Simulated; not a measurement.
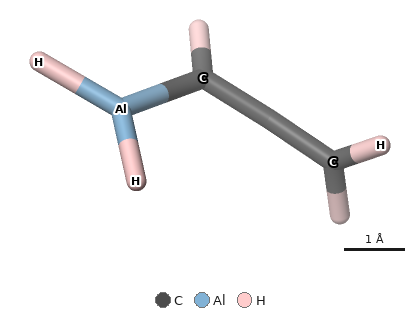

**Figure 1.** The input geometry (stick view, seen at a tilt). Sticks mark near contacts.

# Single-point calculation of C3H5Al

The run: single-point calculation of C3H5Al. Method and program: RHF-CCSD(T), frozen core/def2-TZVPP.

The geometry comes from this level: PBE0-D4/def2-TZVP.

## What the program printed
```
Functional definition: HF
  name "HF"
  cite "Fock, Z. Phys. 61, 126 (1930) doi:10.1007/BF01340294"
  parent pbe
  exchange = exact_x
  correlation = 0
1206 factors; integrals over basis functions are off by at most 1.1e-3 eV
mean field evaluation 1: about -9749.9420 eV, gradient 3.0e1 eV
mean field evaluation 2: about -9750.1432 eV, gradient 3.0e1 eV
mean field evaluation 4: about -9752.9388 eV, gradient 3.3e0 eV
mean field evaluation 8: about -9752.9905 eV, gradient 3.9e-1 eV
mean field evaluation 16: about -9752.3840 eV, gradient 1.1e1 eV
mean field -9752.99149681 eV, -358.4158266926 hartree, gradient 6.9e-6 eV, S^2 0.000000; 0 other end points of the search recorded, 0 dependent functions left out
8 core orbitals not correlated: weight in the atoms' cores, before any rotation towards them, 1.000 or more for the frozen orbitals, at most 0.000 for the correlated occupied ones
reference -9752.99149681 eV, -358.4158266926 hartree; 10, 10 occupied and 187, 187 virtual orbitals, 1206 factors
second order -14.94884099 eV of doubles, -0.00000000 eV of singles
cycle   1  -15.38752648 eV  change   -4.4e-1 eV  update   9.5e-2
cycle   2  -15.85149513 eV  change   -4.6e-1 eV  update   3.1e-2
cycle   3  -15.95233417 eV  change   -1.0e-1 eV  update   1.5e-2
cycle   4  -15.94732337 eV  change    5.0e-3 eV  update   3.8e-3
cycle   5  -15.94846493 eV  change   -1.1e-3 eV  update   1.5e-3
cycle   6  -15.94871470 eV  change   -2.5e-4 eV  update   4.2e-4
cycle   7  -15.94866371 eV  change    5.1e-5 eV  update   1.6e-4
cycle   8  -15.94872847 eV  change   -6.5e-5 eV  update   6.6e-5
cycle   9  -15.94875172 eV  change   -2.3e-5 eV  update   2.3e-5
perturbative correction -0.74881828 eV, -0.0275185641 hartree
Total energy: -9769.68906681 eV, -359.0294510722 hartree
```

The run was set up as follows.

## Input file
```yaml
crystal:
  periodic: [false, false, false]
  atoms:
    - {symbol: C, position_ang: [-0.196242, 1.259476, -1.049764]}
    - {symbol: C, position_ang: [-0.358981, 0.731061, 0.129013]}
    - {symbol: C, position_ang: [-0.484215, 0.147145, 1.288377]}
    - {symbol: Al, position_ang: [0.363461, -1.577580, 1.512293]}
    - {symbol: H, position_ang: [0.646034, 1.909556, -1.258636]}
    - {symbol: H, position_ang: [-0.904725, 1.072324, -1.848903]}
    - {symbol: H, position_ang: [0.250069, -2.337702, 2.900760]}
    - {symbol: H, position_ang: [1.155843, -2.185675, 0.284122]}
    - {symbol: H, position_ang: [-1.054687, 0.656403, 2.064215]}
basis:
  gaussian: {orbitals: def2-TZVPP}
correlation: {method: ccsd_t}
```

Command:
```bash
dft run in.yaml --threads 2 --pin off --events-out ev --progress --plain --max-ram 4352MiB
```

## Summary

```csv
quantity,value
outcome,converged
total energy,−9769.6891 eV
mean-field energy,−9752.9915 eV
CCSD correlation,−15.9488 eV
(T) correction,−0.7488 eV
T1 diagnostic,0.012
SCF solution under orbital rotations,stable
hardware,"2 threads of Arm Neoverse V1, 95 GiB of memory available, shared host"
wall time,62 s (CPU time 2 min)
peak memory,2.6 GiB
```
